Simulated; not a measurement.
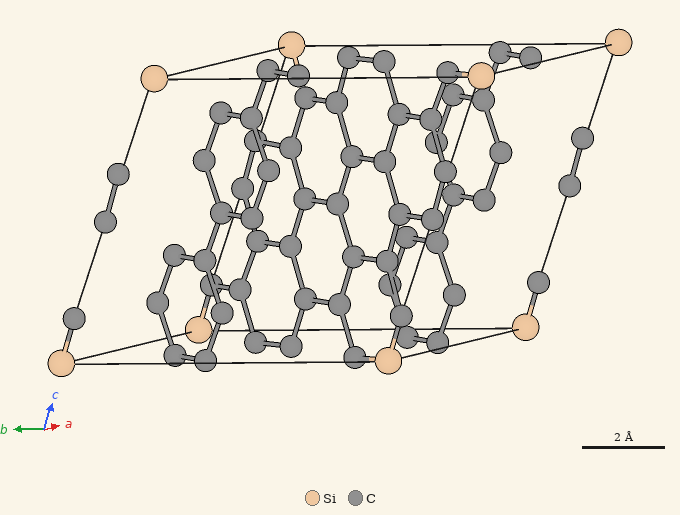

Fig. 1: The structure as given in the input (ball-and-stick view of the cell of the calculation, seen at an oblique angle). Near neighbours in the crystal (not all of them lie inside the picture): Si has 3 C at 1.37 to 1.44 Å; C has 3 C at 1.35 to 1.49 Å; C has 2 C at 1.35 to 1.49 Å and 1 Si at 1.37 to 1.44 Å.

Run report: SiC47, geometry relaxation (part 1 of 5)

SiC47 (defect cell, 48 atoms in the cell), computed with DFT PBE, scalar-relativistic, plane waves, PAW, spin-polarised.

The structure derives from an entry of the Crystallography Open Database.

Input:
```yaml
crystal:
  lattice:
    - [3.705, -2.139083, -6.79]
    - [3.705, -2.139083, 6.79]
    - [-7.41, -4.278165, 0.0]
  atoms:
    - { symbol: Si, position: [0.0041181454, -0.004682172, 0.0032248694], spin: 0.5 }
    - { symbol: C, position: [0.5, 0.5, 0.0] }
    - { symbol: C, position: [0.6649931806, 0.6679932278, 0.8379084326] }
    - { symbol: C, position: [0.1685485892, 0.1705760511, 0.8331531784] }
    - { symbol: C, position: [0.333333, 0.333334, 0.666667] }
    - { symbol: C, position: [0.829253342, 0.8275898178, 0.6617021364] }
    - { symbol: C, position: [0.0, 0.0, 0.5] }
    - { symbol: C, position: [0.5, 0.5, 0.5] }
    - { symbol: C, position: [0.666667, 0.666666, 0.333333] }
    - { symbol: C, position: [0.1662919735, 0.1613569479, 0.3349890052] }
    - { symbol: C, position: [0.3263505274, 0.3264442479, 0.1657656522] }
    - { symbol: C, position: [0.8311632052, 0.8412814329, 0.163013183] }
    - { symbol: C, position: [0.75, 0.25, 0.0] }
    - { symbol: C, position: [0.25, 0.75, 0.0] }
    - { symbol: C, position: [0.416667, 0.916666, 0.833333] }
    - { symbol: C, position: [0.916667, 0.416666, 0.833333] }
    - { symbol: C, position: [0.083333, 0.583334, 0.666667] }
    - { symbol: C, position: [0.583333, 0.083334, 0.666667] }
    - { symbol: C, position: [0.75, 0.25, 0.5] }
    - { symbol: C, position: [0.25, 0.75, 0.5] }
    - { symbol: C, position: [0.416667, 0.916666, 0.333333] }
    - { symbol: C, position: [0.916667, 0.416666, 0.333333] }
    - { symbol: C, position: [0.083333, 0.583334, 0.166667] }
    - { symbol: C, position: [0.583333, 0.083334, 0.166667] }
    - { symbol: C, position: [0.1540886178, 0.1596883631, -0.0012741418], spin: 0.5 }
    - { symbol: C, position: [0.661283755, 0.6753369327, -0.0030463053] }
    - { symbol: C, position: [0.8288187542, 0.8307963669, 0.8366398025], spin: 0.5 }
    - { symbol: C, position: [0.330834, 0.335833, 0.833333] }
    - { symbol: C, position: [0.4975, 0.502501, 0.666667] }
    - { symbol: C, position: [0.9993390292, 0.0081732698, 0.6678795164] }
    - { symbol: C, position: [0.164167, 0.169167, 0.5] }
    - { symbol: C, position: [0.664167, 0.669167, 0.5] }
    - { symbol: C, position: [0.830834, 0.835833, 0.333333] }
    - { symbol: C, position: [0.3293827139, 0.3321011311, 0.3328343088] }
    - { symbol: C, position: [0.4975, 0.502501, 0.166667] }
    - { symbol: C, position: [0.9917021193, -0.0041022212, 0.1617936299], spin: 0.5 }
    - { symbol: C, position: [0.580833, 0.085833, 0.0] }
    - { symbol: C, position: [0.080833, 0.585833, 0.0] }
    - { symbol: C, position: [0.2475, 0.752499, 0.833333] }
    - { symbol: C, position: [0.7475, 0.252499, 0.833333] }
    - { symbol: C, position: [0.914166, 0.419167, 0.666667] }
    - { symbol: C, position: [0.414166, 0.919167, 0.666667] }
    - { symbol: C, position: [0.580833, 0.085833, 0.5] }
    - { symbol: C, position: [0.080833, 0.585833, 0.5] }
    - { symbol: C, position: [0.2475, 0.752499, 0.333333] }
    - { symbol: C, position: [0.7475, 0.252499, 0.333333] }
    - { symbol: C, position: [0.914166, 0.419167, 0.166667] }
    - { symbol: C, position: [0.414166, 0.919167, 0.166667] }
magnetization:
  spin_polarized: true
basis:
  ecutwfc: 420
  fft_grid_basis: typed
kpoints:
  mp_grid: { grid: [2, 2, 2] }
hamiltonian:
  xc: pbe
  pseudopotentials: { kind: paw }
scf:
  occupations: { method: gaussian, width: 0.05 }
output:
  forces: true
  stress: false
  eigenvalues: false
  bader: false
  write_density: false
  volumetric_format: npy
  populations: true
relax:
  adjacent_minimum: "off"
  max_steps: 30
  f_tol: 0.05
```

Machine: 4 threads of Arm Neoverse V2, 24 GiB of memory available, shared host.

Launch command:
```bash
dft run input.yaml --threads 4 --pin off --max-ram 10240MiB --backend cpu --events-out ev --progress --plain --runs-dir out
```

Log:
```
settings of this run that can trade accuracy for cost: output.eigenvalues: false. Do not mix this run's numbers with those of runs without the same settings; the input reference describes each key
Engine: dft, aarch64-unknown-linux-gnu
Pseudopotentials: kind: paw
Pseudopotential: Si, paw, valence charge 4, recommended cutoff 420 eV (normal), Si.paw
Pseudopotential: C, paw, valence charge 4, recommended cutoff 420 eV (normal), C.paw
Functional definition: PBE
  parameter kappa = 0.804
  parameter beta = 0.06672455060314922
  exchange = pbe_x(kappa = kappa, mu = beta*pi^2/3)
  correlation = pbe_c(beta = beta)
Crystal: 48 atoms, lattice volume = 430.502 Å³
Basis set: ecut = 420 eV, 8441 PW (Γ), exchange–correlation on 108×108×120 points (8 copies of the dense FFT grid, shifted against one another)
Bands: 145, of which v1, the nominal top of the filled ones, is band 96 counted from 1 (95 counted from 0)
Symmetry: 1 space group operations
Space group: P1 (ITA 1), of the structure as read, at distance tolerance 7.6e-5 Å
Magnetic group: BNS 1.1 (UNI 1), of the structure as read, at distance tolerance 7.6e-5 Å
k-points: 8
Non-local potential: Si, projectors of the file, l = 0: 2, l = 1: 2, l = 2: 2
Non-local potential: C, projectors of the file, l = 0: 2, l = 1: 2, l = 2: 1
PAW form: soft (Blöchl's): semilocal exchange-correlation on the pseudo side does not see the compensation charge
PAW one-centre angular grid: Si, 110 points (default); XC on 64 Gauss nodes
PAW one-centre angular grid: C, 110 points (default); XC on 64 Gauss nodes
Starting moments: Σ|m| = 2 μB on 4 of 48 sites
Initial wavefunctions: pseudopotential atomic-orbital guess
Functional: x = pbe(κ = 0.804, μ = 0.2195149727645171), c = pbe(β = 0.06672455060314922)
SCF iter   1: F=—  HF=-12445.410823 eV  |F-HF|=—  |Δ(HF+E_count)|=         —  Δρ=7.50e-2 (↑6.83e-2 ↓7.50e-2)  dr2=8.51e1  dr2_m=2.95e-1  M=0.009 μB ∫|m|=0.334 μB  β_m=0.30  ethr=3.10e-3  ⟨swp⟩=5.7  Hψ=10249  notcnv=0  defer=461
preconditioner: auto → Resta (q_TF=auto, 2.385 Å⁻¹)  ε∞=3.4  [insulator: Δε(μ)=0.244 eV  Ē_g=16.087 eV  σ=0.050 eV  W_gap=0.70  n_scr=94 (ndim 8)  ℏωp=24.8 eV  f_vac=0.000  D(μ)=10.09/eV (n_scr^D=70)  ε∞_Penn≈3.4]
spin=Collinear: Resta preconditioning applied to the charge; magnetization (m = ρ↑ − ρ↓) channel mixes plain (no charge-response kernel on spin).
SCF iter   2: F=—  HF=-12428.550460 eV  |F-HF|=—  |Δ(HF+E_count)|=    1.69e1  Δρ=4.99e-2 (↑4.61e-2 ↓4.99e-2)  dr2=3.74e1  dr2_m=1.45e-1  M=0.009 μB ∫|m|=0.285 μB  β_m=0.30  ethr=3.10e-3  ⟨swp⟩=2.1  Hψ=4302  notcnv=0  defer=690
SCF iter   3: F=—  HF=-12415.290387 eV  |F-HF|=—  |Δ(HF+E_count)|=    1.33e1  Δρ=1.60e-2 (↑1.60e-2 ↓1.29e-2)  dr2=4.81e0  dr2_m=7.65e-2  M=0.001 μB ∫|m|=0.241 μB  β_m=0.30  ethr=3.10e-3  ⟨swp⟩=3.1  Hψ=4476  notcnv=0  defer=696
SCF iter   4: F=—  HF=-12414.563350 eV  |F-HF|=—  |Δ(HF+E_count)|=   7.27e-1  Δρ=8.34e-3 (↑8.34e-3 ↓8.09e-3)  dr2=1.15e0  dr2_m=3.99e-2  M=0.033 μB ∫|m|=0.216 μB  β_m=0.30  ethr=2.50e-3  ⟨swp⟩=1.8  Hψ=2686  notcnv=0  defer=695
SCF iter   5: F=—  HF=-12414.315959 eV  |F-HF|=—  |Δ(HF+E_count)|=   2.47e-1  Δρ=4.55e-3 (↑4.06e-3 ↓4.55e-3)  dr2=2.44e-1  dr2_m=2.20e-2  M=0.013 μB ∫|m|=0.171 μB  β_m=0.30  ethr=5.97e-4  ⟨swp⟩=2.0  Hψ=3011  notcnv=0  defer=695
SCF iter   6: F=—  HF=-12414.355329 eV  |F-HF|=—  |Δ(HF+E_count)|=   3.94e-2  Δρ=2.69e-3 (↑2.53e-3 ↓2.69e-3)  dr2=5.13e-2  dr2_m=1.16e-2  M=0.079 μB ∫|m|=0.188 μB  β_m=0.30  ethr=1.27e-4  ⟨swp⟩=1.3  Hψ=2026  notcnv=0  defer=694
SCF iter   7: F=—  HF=-12414.390981 eV  |F-HF|=—  |Δ(HF+E_count)|=   3.57e-2  Δρ=1.55e-3 (↑1.55e-3 ↓1.39e-3)  dr2=1.70e-2  dr2_m=6.09e-3  M=0.098 μB ∫|m|=0.192 μB  β_m=0.30  ethr=2.67e-5  ⟨swp⟩=2.0  Hψ=3140  notcnv=0  defer=694
Mixer restart at iter 7: flushing history
spin-set hold released at iteration 7 (site moments contracting): the magnetisation degrees of freedom join the quasi-Newton model from the next iteration; the mixer history was flushed
SCF iter   8: F=—  HF=-12414.395387 eV  |F-HF|=—  |Δ(HF+E_count)|=   4.41e-3  Δρ=1.11e-3 (↑1.09e-3 ↓1.11e-3)  dr2=6.32e-3  dr2_m=3.64e-3  M=0.074 μB ∫|m|=0.175 μB  β_m=0.38  ethr=8.86e-6  ⟨swp⟩=1.2  Hψ=1630  notcnv=0  defer=694
SCF iter   9: F=—  HF=-12414.398925 eV  |F-HF|=—  |Δ(HF+E_count)|=   3.54e-3  Δρ=7.85e-4 (↑7.85e-4 ↓7.64e-4)  dr2=3.29e-3  dr2_m=1.77e-3  M=0.082 μB ∫|m|=0.173 μB  β_m=0.46  ethr=3.29e-6  ⟨swp⟩=2.0  Hψ=1815  notcnv=0  defer=694
SCF iter  10: F=—  HF=-12414.402943 eV  |F-HF|=—  |Δ(HF+E_count)|=   4.02e-3  Δρ=2.69e-4 (↑2.69e-4 ↓2.29e-4)  dr2=5.34e-4  dr2_m=1.44e-4  M=0.076 μB ∫|m|=0.162 μB  β_m=0.51  ethr=1.71e-6  ⟨swp⟩=2.0  Hψ=2948  notcnv=0  defer=694
SCF iter  11: F=—  HF=-12414.403518 eV  |F-HF|=—  |Δ(HF+E_count)|=   5.76e-4  Δρ=8.51e-5 (↑7.95e-5 ↓8.51e-5)  dr2=5.99e-5  dr2_m=1.77e-5  M=0.075 μB ∫|m|=0.162 μB  β_m=0.65  ethr=2.78e-7  ⟨swp⟩=2.0  Hψ=3158  notcnv=0  defer=694
SCF iter  12: F=—  HF=-12414.403573 eV  |F-HF|=—  |Δ(HF+E_count)|=   5.45e-5  Δρ=7.35e-5 (↑7.35e-5 ↓4.16e-5)  dr2=3.35e-5  dr2_m=6.65e-6  M=0.073 μB ∫|m|=0.170 μB  β_m=0.63  ethr=3.12e-8  ⟨swp⟩=3.3  Hψ=5493  notcnv=0
SCF iter  13: F=—  HF=-12414.403587 eV  |F-HF|=—  |Δ(HF+E_count)|=   1.37e-5  Δρ=4.60e-5 (↑4.35e-5 ↓4.60e-5)  dr2=1.75e-6  dr2_m=7.61e-6  M=0.070 μB ∫|m|=0.181 μB  β_m=0.81  ethr=1.74e-8  ⟨swp⟩=3.0  Hψ=5393  notcnv=0
SCF iter  14: F=—  HF=-12414.403602 eV  |F-HF|=—  |Δ(HF+E_count)|=   1.56e-5  Δρ=6.14e-5 (↑6.04e-5 ↓6.14e-5)  dr2=4.19e-7  dr2_m=1.46e-5  M=0.063 μB ∫|m|=0.197 μB  β_m=0.81  ethr=9.14e-10  ⟨swp⟩=3.0  Hψ=5152  notcnv=0
SCF iter  15: F=-12414.403854 eV  HF=-12414.403764 eV  |F-HF|=9.00e-5  |Δ(HF+E_count)|=   1.62e-4  Δρ=1.63e-4 (↑1.63e-4 ↓1.47e-4)  dr2=1.46e-5  dr2_m=9.25e-5  M=0.025 μB ∫|m|=0.278 μB  β_m=0.78  ethr=2.18e-10  ⟨swp⟩=4.0  Hψ=6249  notcnv=0  recentre
SCF iter  16: F=-12414.403911 eV  HF=-12414.403795 eV  |F-HF|=1.16e-4  |Δ(HF+E_count)|=   3.06e-5  Δρ=1.67e-4 (↑1.64e-4 ↓1.67e-4)  dr2=2.20e-6  dr2_m=1.08e-4  M=0.017 μB ∫|m|=0.287 μB  β_m=0.33  ethr=2.18e-10  ⟨swp⟩=3.0  Hψ=5101  notcnv=0
SCF iter  17: F=-12414.404461 eV  HF=-12414.404161 eV  |F-HF|=3.00e-4  |Δ(HF+E_count)|=   3.67e-4  Δρ=2.68e-4 (↑2.61e-4 ↓2.68e-4)  dr2=1.20e-6  dr2_m=2.76e-4  M=-0.028 μB ∫|m|=0.375 μB  β_m=0.41  ethr=2.18e-10  ⟨swp⟩=4.0  Hψ=6191  notcnv=0
SCF iter  18: F=-12414.406117 eV  HF=-12414.405349 eV  |F-HF|=7.68e-4  |Δ(HF+E_count)|=   1.19e-3  Δρ=4.34e-4 (↑4.13e-4 ↓4.34e-4)  dr2=2.73e-6  dr2_m=7.07e-4  M=-0.112 μB ∫|m|=0.539 μB  β_m=0.46  ethr=2.18e-10  ⟨swp⟩=4.1  Hψ=6884  notcnv=0
SCF iter  19: F=-12414.409833 eV  HF=-12414.408703 eV  |F-HF|=1.13e-3  |Δ(HF+E_count)|=   3.35e-3  Δρ=5.64e-4 (↑4.82e-4 ↓5.64e-4)  dr2=3.89e-5  dr2_m=1.08e-3  M=-0.216 μB ∫|m|=0.809 μB  β_m=0.72  ethr=2.18e-10  ⟨swp⟩=5.0  Hψ=7525  notcnv=0
SCF iter  20: F=-12414.413233 eV  HF=-12414.412398 eV  |F-HF|=8.34e-4  |Δ(HF+E_count)|=   3.70e-3  Δρ=5.36e-4 (↑5.36e-4 ↓5.32e-4)  dr2=3.53e-4  dr2_m=1.08e-3  M=-0.237 μB ∫|m|=1.160 μB  β_m=0.85  ethr=2.18e-10  ⟨swp⟩=5.0  Hψ=8070  notcnv=0
SCF iter  21: F=-12414.413279 eV  HF=-12414.408651 eV  |F-HF|=4.63e-3  |Δ(HF+E_count)|=   3.75e-3  Δρ=1.17e-3 (↑1.17e-3 ↓1.04e-3)  dr2=6.16e-4  dr2_m=4.73e-3  M=-0.188 μB ∫|m|=1.397 μB  β_m=0.72  ethr=2.18e-10  ⟨swp⟩=5.0  Hψ=7523  notcnv=0  defer=694
SCF iter  22: F=-12414.413052 eV  HF=-12414.407835 eV  |F-HF|=5.22e-3  |Δ(HF+E_count)|=   8.16e-4  Δρ=1.22e-3 (↑1.19e-3 ↓1.22e-3)  dr2=9.70e-4  dr2_m=5.53e-3  M=-0.156 μB ∫|m|=1.472 μB  β_m=0.72  ethr=2.18e-10  ⟨swp⟩=4.8  Hψ=6592  notcnv=0  defer=694  recentre
SCF iter  23: F=-12414.413105 eV  HF=-12414.412496 eV  |F-HF|=6.09e-4  |Δ(HF+E_count)|=   4.66e-3  Δρ=4.66e-4 (↑3.34e-4 ↓4.66e-4)  dr2=8.08e-5  dr2_m=6.28e-4  M=-0.195 μB ∫|m|=1.100 μB  β_m=0.72  ethr=2.18e-10  ⟨swp⟩=6.0  Hψ=7824  notcnv=0  defer=694  recentre
SCF iter  24: F=-12414.413724 eV  HF=-12414.414590 eV  |F-HF|=8.66e-4  |Δ(HF+E_count)|=   2.09e-3  Δρ=3.59e-4 (↑3.59e-4 ↓2.54e-4)  dr2=1.28e-3  dr2_m=2.83e-4  M=-0.119 μB ∫|m|=1.328 μB  β_m=0.74  ethr=2.18e-10  ⟨swp⟩=5.0  Hψ=7703  notcnv=0
SCF iter  25: F=-12414.414617 eV  HF=-12414.414662 eV  |F-HF|=4.58e-5  |Δ(HF+E_count)|=   7.24e-5  Δρ=2.72e-4 (↑2.52e-4 ↓2.72e-4)  dr2=3.50e-4  dr2_m=2.49e-4  M=-0.060 μB ∫|m|=1.525 μB  β_m=0.87  ethr=2.18e-10  ⟨swp⟩=5.2  Hψ=7265  notcnv=0  defer=694
SCF iter  26: F=-12414.414865 eV  HF=-12414.414862 eV  |F-HF|=3.42e-6  |Δ(HF+E_count)|=   1.99e-4  Δρ=1.91e-4 (↑1.55e-4 ↓1.91e-4)  dr2=1.24e-4  dr2_m=1.08e-4  M=-0.121 μB ∫|m|=1.393 μB  β_m=0.93  ethr=2.18e-10  ⟨swp⟩=5.2  Hψ=7088  notcnv=0  defer=694
SCF iter  27: F=-12414.414932 eV  HF=-12414.414996 eV  |F-HF|=6.41e-5  |Δ(HF+E_count)|=   1.34e-4  Δρ=1.55e-4 (↑1.20e-4 ↓1.55e-4)  dr2=1.47e-4  dr2_m=6.17e-5  M=-0.122 μB ∫|m|=1.414 μB  β_m=0.92  ethr=2.18e-10  ⟨swp⟩=4.1  Hψ=5938  notcnv=0  defer=694
SCF iter  28: F=-12414.415075 eV  HF=-12414.415079 eV  |F-HF|=4.35e-6  |Δ(HF+E_count)|=   8.35e-5  Δρ=5.22e-5 (↑3.18e-5 ↓5.22e-5)  dr2=1.24e-5  dr2_m=5.25e-6  M=-0.106 μB ∫|m|=1.459 μB  β_m=0.96  ethr=2.18e-10  ⟨swp⟩=1.0  Hψ=8183  notcnv=0
SCF iter  29: F=-12414.415084 eV  HF=-12414.415085 eV  |F-HF|=1.08e-6  |Δ(HF+E_count)|=   6.17e-6  Δρ=1.64e-5 (↑1.20e-5 ↓1.64e-5)  dr2=1.92e-6  dr2_m=5.09e-7  M=-0.106 μB ∫|m|=1.448 μB  β_m=0.94  ethr=2.18e-10  ⟨swp⟩=3.0  Hψ=5318  notcnv=0
SCF iter  30: F=-12414.415086 eV  HF=-12414.415085 eV  |F-HF|=3.52e-7  |Δ(HF+E_count)|=   2.78e-7  Δρ=1.41e-5 (↑1.12e-5 ↓1.41e-5)  dr2=3.50e-7  dr2_m=6.01e-7  M=-0.108 μB ∫|m|=1.439 μB  β_m=0.97  ethr=2.18e-10  ⟨swp⟩=3.0  Hψ=5008  notcnv=0
SCF iter  31: F=-12414.415087 eV  HF=-12414.415087 eV  |F-HF|=6.94e-8  |Δ(HF+E_count)|=   1.41e-6  Δρ=5.23e-6 (↑5.23e-6 ↓4.90e-6)  dr2=1.77e-7  dr2_m=7.08e-8  M=-0.108 μB ∫|m|=1.442 μB  ethr=1.82e-10  ⟨swp⟩=2.5  Hψ=4153  notcnv=0
at 8 of the mixer's solves, the last at iteration 21, it left a direction of its history that read negative out of its fit and stepped the other way along it
SCF 1 converged in 31 iterations: F = -12414.415087 eV  dr2 = 1.77e-7
  greatest PAW one-centre occupation: 0.893 electrons in one spin orbital (limit 2), on the Si atom at site 0 (counted from 0), in its partial waves of l = 0
relax step   1: F+E_penalty+E_count = -12414.41508652 eV  Δ(F+E_penalty+E_count) = +0.000e0 eV  max|allowed force component| = 2.705e1 eV/Å  Δτ_max = 0.0000 Å  (31 SCF iters, dr2 threshold 6.25e-5 eV, accepted)
Initial density: handed on by an earlier stage of this run
Starting moments: Σ|m| = 2 μB on 4 of 48 sites; this step starts from the density that it was given
Initial wavefunctions: those handed on with the density
iter 1 solved again at ethr=1.27e-3 eV; its pass at ethr=3.10e-3 eV (dr2=2.44e0 eV) is discarded
```

Run time: the run behind this (48 atoms in its input) took 3.9 min on 4 threads of Arm Neoverse V2. The machine was shared, so the time is rough. The program was a development build.
